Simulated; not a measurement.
Si₂NH₇ClOF₃: geometry relaxation

- system: Si₂NH₇ClOF₃
- method: RKS PBE0-D4/def2-SVP

The input holds or restrains some coordinates. Forces given for the steps count only the free coordinates. Figures and captions count atoms from 1; the log counts them from 0 in places.

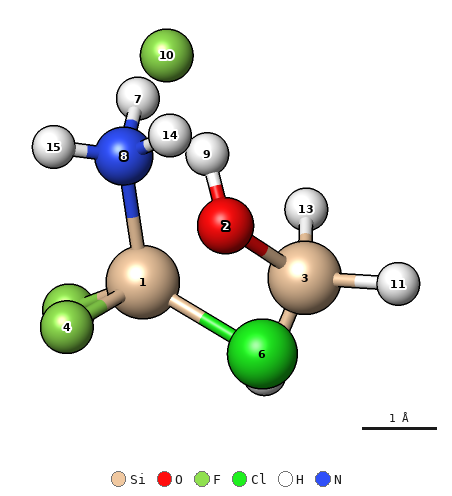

Fig. 1: The structure as given in the input (ball-and-stick view, seen at a tilt; atoms are numbered from 1 in the order of the input).

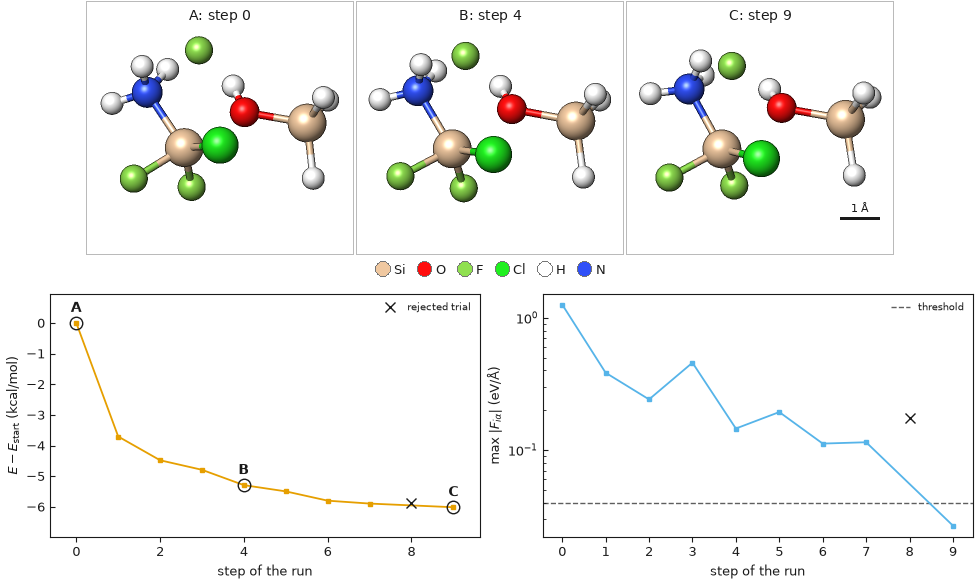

Fig. 2: Frames of the restrained relaxation (ball-and-stick view, seen at a tilt) above the curves, on which the letters mark them (the first geometry is step 0 here and step 1 in the log).

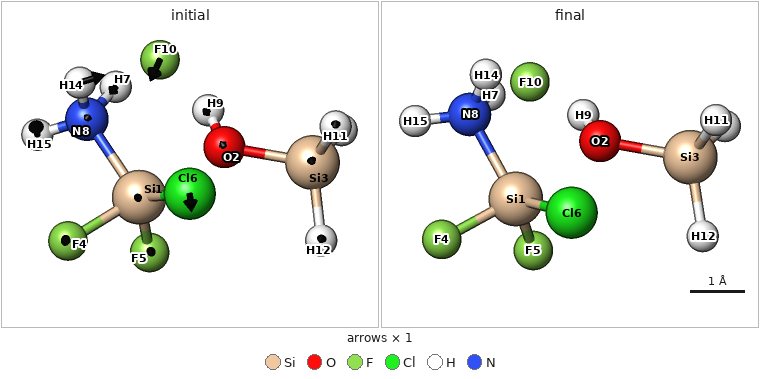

Fig. 3: Before (left) and after (right) the restrained relaxation, at one scale (ball-and-stick view, seen at a tilt). The black arrows give the displacements, at true length. H15 moves most after the best rigid fit: 0.55 Å. Largest moves by element: H 0.55 Å, F 0.54 Å, Cl 0.37 Å, Si 0.16 Å, O 0.15 Å, N 0.12 Å. Among the contacts that change: Si1–Cl6 2.005 → 2.065 Å, O2–Si3 1.666 → 1.710 Å, Si3–H12 1.458 → 1.485 Å, Si3–H11 1.460 → 1.486 Å. Among the angles that change: F5–Si1–Cl6 129.3° → 119.5°, H7–N8–H15 108.3° → 115.3°, F5–Si1–N8 111.1° → 117.8°. The energy falls by 6.01 kcal/mol in 9 geometry steps. Largest force component: 1.3 eV/Å at the start, 0.027 eV/Å at the end. The line search rejected the trial step at point 8 (counted from 0) and went back. (Atoms are counted from 1 in the order of the input.)

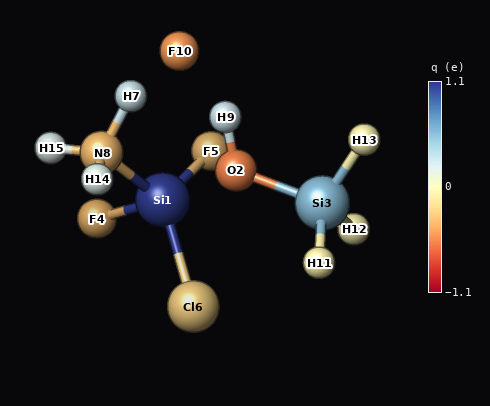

Fig. 4: Mulliken charges, as the colour of each atom (ball-and-stick view, seen at a tilt; atoms are numbered from 1 in the order of the input). By element: Si +0.55 to +1.05, O −0.57, F −0.49 to −0.31, Cl −0.26, H −0.07 to +0.28 and N −0.34 e.

The input and output of the run follow.

The input:
```yaml
crystal:
  periodic: [false, false, false]
  atoms:
    - {symbol: Si, position_ang: [-0.298000, -0.155300, 1.271600]}
    - {symbol: O, position_ang: [0.070500, -0.366600, -0.685500]}
    - {symbol: Si, position_ang: [0.406800, -1.711400, -1.609000]}
    - {symbol: F, position_ang: [-0.733400, 0.040500, 2.841600]}
    - {symbol: F, position_ang: [-1.790100, -0.585500, 0.871800]}
    - {symbol: Cl, position_ang: [1.302000, -1.308800, 1.633900]}
    - {symbol: H, position_ang: [-0.199000, 1.938200, -0.130300]}
    - {symbol: N, position_ang: [-0.040300, 1.627100, 1.014800]}
    - {symbol: H, position_ang: [-0.101000, 0.509200, -1.176800]}
    - {symbol: F, position_ang: [-0.279000, 1.960200, -1.375600]}
    - {symbol: H, position_ang: [1.842500, -1.944700, -1.477500]}
    - {symbol: H, position_ang: [-0.394500, -2.798700, -1.060200]}
    - {symbol: H, position_ang: [0.003400, -1.300400, -2.948900]}
    - {symbol: H, position_ang: [0.899600, 1.932500, 1.246600]}
    - {symbol: H, position_ang: [-0.689300, 2.163800, 1.583600]}
basis:
  gaussian: {orbitals: def2-SVP}
hamiltonian: {xc: pbe0, dispersion: d4}
relax: {f_tol: 0.04, max_steps: 150, escape_saddle: false, constraints: [{distance: [0, 7]}, {distance: [6, 9]}, {distance: [1, 8]}, {distance: [0, 1]}, {distance: [6, 7]}, {distance: [8, 9]}]}
```

Command:
```bash
dft run in.yaml --threads 4 --pin off --events-out ev --progress --plain --max-ram 66560MiB --backend cuda --devices 0, --max-vram 37GiB
```

What the program printed:
```
Functional definition: PBE0
  name "PBE0"
  cite "Adamo & Barone, J. Chem. Phys. 110, 6158 (1999) doi:10.1063/1.478522"
  cite "Perdew, Burke & Ernzerhof, Phys. Rev. Lett. 77, 3865 (1996) doi:10.1103/PhysRevLett.77.3865"
  parent pbe
  parameter a = 0.25
  parameter kappa = 0.804
  parameter beta = 0.06672455060314922
  exchange = (1 - a)*pbe_x(kappa = kappa, mu = beta*pi^2/3) + a*exact_x
  correlation = pbe_c(beta = beta)
1607 factors; integrals over basis functions are off by at most 6.2e-4 eV
mean field evaluation 1: about -40037.4226 eV, gradient 7.1e1 eV
mean field evaluation 2: about -40032.1746 eV, gradient 9.1e1 eV
mean field evaluation 4: about -40045.6805 eV, gradient 2.9e0 eV
mean field evaluation 8: about -40045.7194 eV, gradient 1.5e-1 eV
mean field evaluation 16: about -40045.7195 eV, gradient 4.8e-5 eV
mean field -40045.71945594 eV, -1471.6530460421 hartree, gradient 4.8e-5 eV, S^2 0.000000; 0 other end points of the search recorded, 0 dependent functions left out
the calculation of the forces begins
reference -40045.71948385 eV, -1471.6530470680 hartree; 47, 47 occupied and 112, 112 virtual orbitals, 1607 factors
relax step   1: F+E_penalty+E_count = -40046.09171486 eV  Δ(F+E_penalty+E_count) = +0.000e0 eV  max|allowed force component| = 1.260e0 eV/Å  Δτ_max = 0.0000 Å  (27 SCF iters, accepted)
  distance Si 0 - N 7 held at 1.819150 Å   reaction = +4.1978e-1 eV/Å
  distance H 6 - F 9 held at 1.248061 Å   reaction = +9.9365e-1 eV/Å
  distance O 1 - H 8 held at 1.018731 Å   reaction = -5.5665e-2 eV/Å
  distance Si 0 - O 1 held at 2.002668 Å   reaction = +7.1191e-1 eV/Å
  distance H 6 - N 7 held at 1.197173 Å   reaction = +3.4237e-1 eV/Å
  distance H 8 - F 9 held at 1.475333 Å   reaction = +8.9293e-1 eV/Å
these checks for a lower state are left out or cut short: starts, cluster_reference, orbital_swaps, neighbouring_geometries, increment
1607 factors; integrals over basis functions are off by at most 6.8e-4 eV
mean field -40045.88160190 eV, -1471.6590047963 hartree, gradient 1.4e-5 eV, S^2 0.000000; 0 other end points of the search recorded, 0 dependent functions left out
[... from here on the field's lines of each further geometry are left out, up to the last ...]
relax step   2: F+E_penalty+E_count = -40046.25240936 eV  Δ(F+E_penalty+E_count) = -1.607e-1 eV  max|allowed force component| = 3.843e-1 eV/Å  Δτ_max = 0.0709 Å  (29 SCF iters, accepted)
relax step   3: F+E_penalty+E_count = -40046.28602687 eV  Δ(F+E_penalty+E_count) = -3.362e-2 eV  max|allowed force component| = 2.415e-1 eV/Å  Δτ_max = 0.0645 Å  (29 SCF iters, accepted)
relax step   4: F+E_penalty+E_count = -40046.29955223 eV  Δ(F+E_penalty+E_count) = -1.353e-2 eV  max|allowed force component| = 4.577e-1 eV/Å  Δτ_max = 0.1665 Å  (28 SCF iters, accepted)
relax step   5: F+E_penalty+E_count = -40046.32124932 eV  Δ(F+E_penalty+E_count) = -2.170e-2 eV  max|allowed force component| = 1.454e-1 eV/Å  Δτ_max = 0.0512 Å  (29 SCF iters, accepted)
relax step   6: F+E_penalty+E_count = -40046.33006504 eV  Δ(F+E_penalty+E_count) = -8.816e-3 eV  max|allowed force component| = 1.938e-1 eV/Å  Δτ_max = 0.0671 Å  (29 SCF iters, accepted)
relax step   7: F+E_penalty+E_count = -40046.34322899 eV  Δ(F+E_penalty+E_count) = -1.316e-2 eV  max|allowed force component| = 1.119e-1 eV/Å  Δτ_max = 0.2024 Å  (28 SCF iters, accepted)
relax step   8: F+E_penalty+E_count = -40046.34732584 eV  Δ(F+E_penalty+E_count) = -4.097e-3 eV  max|allowed force component| = 1.145e-1 eV/Å  Δτ_max = 0.0874 Å  (29 SCF iters, accepted)
relax step   9: F+E_penalty+E_count = -40046.34588150 eV  Δ(F+E_penalty+E_count) = +1.444e-3 eV  max|allowed force component| = 1.757e-1 eV/Å  Δτ_max = 0.0793 Å  (29 SCF iters, rejected (line search))
the calculation of the forces begins
reference -40045.97806268 eV, -1471.6625496648 hartree; 47, 47 occupied and 112, 112 virtual orbitals, 1607 factors
relax step  10: F+E_penalty+E_count = -40046.35252325 eV  Δ(F+E_penalty+E_count) = -5.197e-3 eV  max|allowed force component| = 2.680e-2 eV/Å  Δτ_max = 0.0396 Å  (30 SCF iters, accepted)
  distance Si 0 - N 7 held at 1.819150 Å   reaction = +4.3861e-2 eV/Å
  distance H 6 - F 9 held at 1.248061 Å   reaction = +8.1484e-1 eV/Å
  distance O 1 - H 8 held at 1.018731 Å   reaction = -5.9504e-1 eV/Å
  distance Si 0 - O 1 held at 2.002668 Å   reaction = +4.1940e-1 eV/Å
  distance H 6 - N 7 held at 1.197173 Å   reaction = -2.9028e-1 eV/Å
  distance H 8 - F 9 held at 1.475333 Å   reaction = +5.4366e-1 eV/Å
1607 factors; integrals over basis functions are off by at most 7.0e-4 eV
mean field evaluation 96: about -40045.9780 eV, gradient 2.9e-4 eV
mean field -40045.97803447 eV, -1471.6625486278 hartree, gradient 1.4e-5 eV, S^2 0.000000; 1 other end points of the search recorded, 0 dependent functions left out
the calculation of the forces begins
reference -40045.97806268 eV, -1471.6625496648 hartree; 47, 47 occupied and 112, 112 virtual orbitals, 1607 factors
Total energy: -40046.35255147 eV, -1471.6763118739 hartree
Atom 0 at    -0.422184    -0.098430     1.261876 Å, force     0.107706     0.013331    -0.423044 eV/Å
Atom 1 at     0.162068    -0.257116    -0.647089 Å, force     0.129156    -0.436328     0.677606 eV/Å
Atom 2 at     0.541990    -1.655327    -1.555094 Å, force    -0.007919     0.011338     0.001435 eV/Å
Atom 3 at    -0.885458     0.196581     2.801691 Å, force     0.001777    -0.005508     0.002159 eV/Å
Atom 4 at    -1.868082    -0.555889     0.714553 Å, force    -0.000730    -0.011150     0.012799 eV/Å
Atom 5 at     1.001187    -1.530626     1.694271 Å, force     0.004414    -0.005448    -0.001530 eV/Å
Atom 6 at    -0.404656     1.954421    -0.056388 Å, force    -0.371857     0.045163    -1.029113 eV/Å
Atom 7 at     0.081753     1.627881     0.987643 Å, force     0.103146    -0.120245     0.259887 eV/Å
Atom 8 at    -0.246417     0.541879    -1.129334 Å, force    -0.443410     0.963461    -0.319225 eV/Å
Atom 9 at    -0.790293     1.908627    -1.242493 Å, force     0.457622    -0.477407     0.812034 eV/Å
Atom 10 at     2.002577    -1.911135    -1.461808 Å, force     0.005142    -0.001207     0.002172 eV/Å
Atom 11 at    -0.239434    -2.806159    -1.035695 Å, force    -0.005046     0.001717    -0.000887 eV/Å
Atom 12 at     0.155390    -1.327967    -2.953790 Å, force     0.004243     0.000333    -0.000197 eV/Å
Atom 13 at     1.087822     1.708347     0.833260 Å, force     0.008524     0.009191    -0.002479 eV/Å
Atom 14 at    -0.176063     2.205012     1.788495 Å, force     0.007231     0.012759     0.008386 eV/Å
Dipole moment:     0.697626     0.102954     0.020271 e Å
```

Trajectory as extended XYZ (Å, eV, eV/Å), 7 of the 10 frames kept, from step=1 to step=10:
```
15
Properties=species:S:1:pos:R:3:forces:R:3 step=1 energy=-40046.09172
Si   -0.2980   -0.1553    1.2716   -1.0691   0.9515  -0.1852
O     0.0705   -0.3666   -0.6855   -0.1417   0.7855   1.5102
Si    0.4068   -1.7114   -1.6090    0.1811  -0.1784  -0.0362
F    -0.7334    0.0405    2.8416    0.3394   0.0896   0.2663
F    -1.7901   -0.5855    0.8718   -0.4598  -0.4265  -0.5171
Cl    1.3020   -1.3088    1.6339    0.8746  -0.7149   0.0651
H    -0.1990    1.9382   -0.1303   -0.0114  -0.0823  -0.9656
N    -0.0403    1.6271    1.0148    0.0319  -0.0250  -0.5041
H    -0.1010    0.5092   -1.1768   -0.1906   1.1854  -0.2302
F    -0.2790    1.9602   -1.3756    0.0820  -0.6668   0.8206
H     1.8425   -1.9447   -1.4775    0.5140  -0.3231  -0.1697
H    -0.3945   -2.7987   -1.0602   -0.2389  -0.5559   0.0793
H     0.0034   -1.3004   -2.9489   -0.0858  -0.0727  -0.6195
H     0.8996    1.9325    1.2466    0.2536   0.0557   0.1470
H    -0.6893    2.1638    1.5836   -0.0793  -0.0221   0.3391
15
Properties=species:S:1:pos:R:3:forces:R:3 step=3 energy=-40046.28603
Si   -0.3660   -0.1228    1.2851    0.0406  -0.1121  -0.3119
O     0.0726   -0.3122   -0.6597    0.0525  -0.2611   0.8084
Si    0.4453   -1.6908   -1.5847    0.0404  -0.2415  -0.1336
F    -0.7327    0.0789    2.8710    0.0551   0.0946  -0.1350
F    -1.8461   -0.6007    0.8503    0.0663  -0.0636  -0.0504
Cl    1.2448   -1.3786    1.6264   -0.0990  -0.0240  -0.0602
H    -0.2282    1.9596   -0.1365   -0.1328   0.0858  -1.0284
N    -0.0315    1.6426    1.0010   -0.0128   0.1166   0.2774
H    -0.1393    0.5514   -1.1569   -0.1971   1.1009  -0.3763
F    -0.3608    1.9932   -1.3770    0.1533  -0.7043   0.9649
H     1.9054   -1.9840   -1.5370   -0.0574   0.0607   0.0250
H    -0.3374   -2.8412   -1.0536    0.0348   0.0678   0.0083
H     0.0364   -1.3644   -2.9805   -0.0008   0.0138   0.0670
H     0.9444    1.8796    1.2023   -0.0625  -0.0630  -0.0234
H    -0.6067    2.1896    1.6500    0.1194  -0.0707  -0.0318
15
Properties=species:S:1:pos:R:3:forces:R:3 step=4 energy=-40046.29955
Si   -0.3726   -0.1164    1.2731    0.1034   0.0446  -0.6594
O     0.1201   -0.2937   -0.6599    0.1003  -0.3665   0.8435
Si    0.4762   -1.6901   -1.5832   -0.0192   0.0554   0.0082
F    -0.7309    0.2028    2.8292   -0.1456  -0.2089   0.4577
F    -1.8303   -0.6328    0.8323   -0.1229  -0.0743  -0.0577
Cl    1.1220   -1.4890    1.6471    0.0267  -0.0162   0.0138
H    -0.2911    1.9742   -0.1210   -0.2657   0.0593  -0.9421
N    -0.0250    1.6482    0.9998    0.4248  -0.0664  -0.2566
H    -0.1231    0.5664   -1.1487   -0.3948   1.0253  -0.4154
F    -0.5056    1.9769   -1.3505    0.3582  -0.6359   0.8972
H     1.9372   -1.9639   -1.5238   -0.0249  -0.0009  -0.0063
H    -0.3090   -2.8361   -1.0523    0.0242   0.0510   0.0140
H     0.0603   -1.3520   -2.9723    0.0177  -0.0098   0.0235
H     0.9782    1.8167    1.1149   -0.0472   0.0861  -0.0410
H    -0.5062    2.1888    1.7155   -0.0351   0.0573   0.1207
15
Properties=species:S:1:pos:R:3:forces:R:3 step=5 energy=-40046.32125
Si   -0.3913   -0.1138    1.2750    0.1895  -0.1654  -0.5935
O     0.1240   -0.2746   -0.6535    0.0442  -0.4640   0.6811
Si    0.4881   -1.6787   -1.5657   -0.0432   0.0928   0.0464
F    -0.7545    0.1605    2.8458   -0.0582  -0.0499   0.0141
F    -1.8476   -0.6268    0.8114    0.0021   0.0389   0.0192
Cl    1.1042   -1.5032    1.6207   -0.0257   0.0355   0.0859
H    -0.2982    1.9721   -0.1278   -0.2517   0.0564  -1.0359
N    -0.0057    1.6401    0.9846    0.2092   0.0831   0.3927
H    -0.1593    0.5659   -1.1545   -0.3154   1.0063  -0.3686
F    -0.5259    1.9809   -1.3549    0.3061  -0.6108   0.9418
H     1.9505   -1.9436   -1.5125   -0.0205   0.0014  -0.0069
H    -0.2898   -2.8178   -1.0113    0.0228   0.0220  -0.0253
H     0.0644   -1.3516   -2.9552    0.0123  -0.0230   0.0196
H     1.0036    1.7999    1.0802   -0.1454  -0.0038  -0.0873
H    -0.4622    2.1909    1.7178    0.0741  -0.0194  -0.0831
15
Properties=species:S:1:pos:R:3:forces:R:3 step=7 energy=-40046.34323
Si   -0.4016   -0.0999    1.2546    0.0361   0.0371  -0.4614
O     0.2427   -0.2472   -0.6359    0.0627  -0.4092   0.5941
Si    0.5211   -1.6663   -1.5549    0.0526   0.0500   0.0195
F    -0.9091    0.1473    2.7889   -0.0005   0.0133  -0.0442
F    -1.8291   -0.5477    0.6470    0.0274  -0.0598   0.0956
Cl    1.0586   -1.4889    1.7037   -0.0013  -0.0455   0.0419
H    -0.4057    1.9647   -0.0553   -0.3054  -0.0510  -1.0641
N     0.0535    1.6432    1.0025    0.1264  -0.1886   0.2667
H    -0.1743    0.5474   -1.1180   -0.4448   0.9626  -0.3485
F    -0.7505    1.8989   -1.2530    0.4344  -0.4320   0.8182
H     1.9771   -1.9652   -1.5405   -0.0090  -0.0069   0.0147
H    -0.2637   -2.7902   -0.9845   -0.0108   0.0123   0.0147
H     0.0715   -1.3424   -2.9351   -0.0073   0.0128   0.0039
H     1.0653    1.7332    0.8902   -0.0357   0.1106   0.0209
H    -0.2555    2.2132    1.7906    0.0751  -0.0056   0.0277
15
Properties=species:S:1:pos:R:3:forces:R:3 step=9 energy=-40046.34588 accepted=F
Si   -0.4262   -0.0943    1.2566    0.1668  -0.1374  -0.1691
O     0.1726   -0.2536   -0.6478    0.0397  -0.3336   0.6165
Si    0.5442   -1.6462   -1.5665   -0.0198  -0.1757   0.0935
F    -0.9020    0.2018    2.7954    0.0118   0.0248  -0.0792
F    -1.8627   -0.5963    0.7203    0.0594   0.0772  -0.0693
Cl    1.0015   -1.5182    1.7059    0.0158   0.0062  -0.0229
H    -0.4062    1.9457   -0.0513   -0.3550   0.1307  -1.0200
N     0.0881    1.6305    0.9925    0.1552  -0.0366   0.2230
H    -0.2556    0.5346   -1.1306   -0.4013   0.9959  -0.2907
F    -0.8028    1.9008   -1.2338    0.4384  -0.4928   0.8098
H     2.0008   -1.9279   -1.4534   -0.0327   0.0369  -0.0277
H    -0.2575   -2.7835   -1.0416    0.0233   0.0087  -0.0382
H     0.1654   -1.3315   -2.9720    0.0244   0.0480   0.0483
H     1.0944    1.7173    0.8364   -0.0326  -0.0803  -0.0640
H    -0.1538    2.2208    1.7899   -0.0935  -0.0719  -0.0100
15
Properties=species:S:1:pos:R:3:forces:R:3 step=10 energy=-40046.35252
Si   -0.4222   -0.0984    1.2619    0.1077   0.0133  -0.4230
O     0.1621   -0.2571   -0.6471    0.1292  -0.4363   0.6776
Si    0.5420   -1.6553   -1.5551   -0.0079   0.0113   0.0014
F    -0.8855    0.1966    2.8017    0.0018  -0.0055   0.0022
F    -1.8681   -0.5559    0.7146   -0.0007  -0.0112   0.0128
Cl    1.0012   -1.5306    1.6943    0.0044  -0.0054  -0.0015
H    -0.4047    1.9544   -0.0564   -0.3719   0.0452  -1.0291
N     0.0818    1.6279    0.9876    0.1031  -0.1202   0.2599
H    -0.2464    0.5419   -1.1293   -0.4434   0.9635  -0.3192
F    -0.7903    1.9086   -1.2425    0.4576  -0.4774   0.8120
H     2.0026   -1.9111   -1.4618    0.0051  -0.0012   0.0022
H    -0.2394   -2.8062   -1.0357   -0.0050   0.0017  -0.0009
H     0.1554   -1.3280   -2.9538    0.0042   0.0003  -0.0002
H     1.0878    1.7083    0.8333    0.0085   0.0092  -0.0025
H    -0.1761    2.2050    1.7885    0.0072   0.0128   0.0084
```

Key numbers:

- outcome: converged under the restraints of the input
- total energy: −40046.3526 eV
- mean-field energy: −40045.9781 eV
- dispersion energy: −0.3745 eV
- SCF solution under orbital rotations: stable
- largest force (length of the vector) at the end, held atoms and coordinates included: 1.108 eV/Å
- dipole moment: 3.39 D
- hardware: 4 CPU threads, shared host
- wall time: 45 s (CPU time 52 s)
- peak memory: 0.92 GiB

Hardware used: one NVIDIA H100 GPU, with 4 threads of AMD EPYC 7R13. The machine and GPU were shared with other jobs. The program was a development build.
